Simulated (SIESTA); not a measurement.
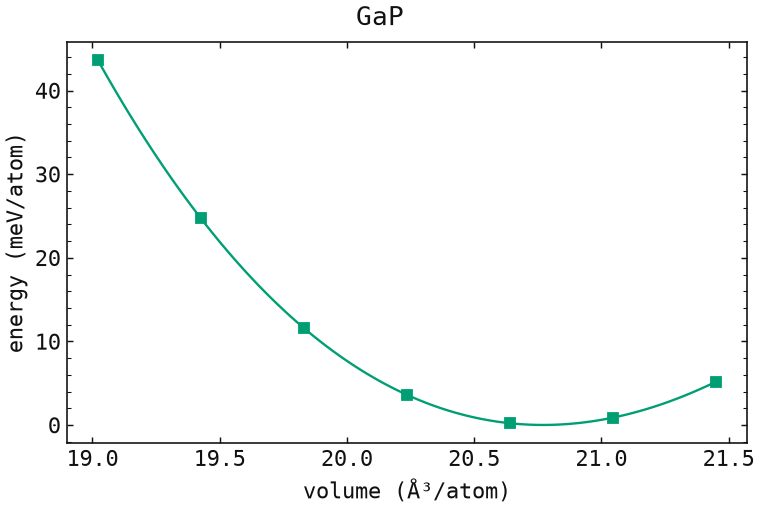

**Figure.** Energy against volume for GaP, space group P6_3mc (No. 186).

A third-order Birch–Murnaghan fit gives V0 = 20.77 Å³/atom, B0 = 79.5 GPa and B′ = 5.0. The energy is 43.60 meV/atom at volume 19.02 Å³/atom and 5.16 meV/atom at 21.45 Å³/atom; the lowest computed point is at volume 20.64 Å³/atom (0.23 meV/atom), and no other minimum shows.

How it was computed, with SIESTA 5.4.2: DFT in numerical atomic orbitals with pseudopotentials, no spin polarisation; energies at scaled volumes of the given cell, shape and fractions fixed, counted from the fit's minimum, third-order Birch-Murnaghan fit. Level: vdW-DF-cx.

| setting | value |
| --- | --- |
| k mesh | 8×8×4 |
| occupations | Fermi–Dirac |
| smearing width | 0.05 eV |
| potentials | PseudoDojo 0.4 standard, converted to PSML |
| program settings | basis DZP, mesh cutoff 800 Ry |

The given structure:
```
Ga P
1.0
     3.84172    0.00000    0.00000
    -1.92086    3.32703    0.00000
     0.00000    0.00000    6.33293
Ga P
2 2
Direct
  0.33333 0.66667 0.00005
  0.66667 0.33333 0.50005
  0.33333 0.66667 0.37395
  0.66667 0.33333 0.87395
```

Limits of the calculation: shape and atomic fractions are frozen while scaling, which makes layered, chain and framework solids too stiff.

Time and hardware: the vdW-DF-cx equation of state behind this (4 atoms in its input) needed 19 min on one thread of Arm Neoverse V1. The host was shared with other jobs, which can slow a run.
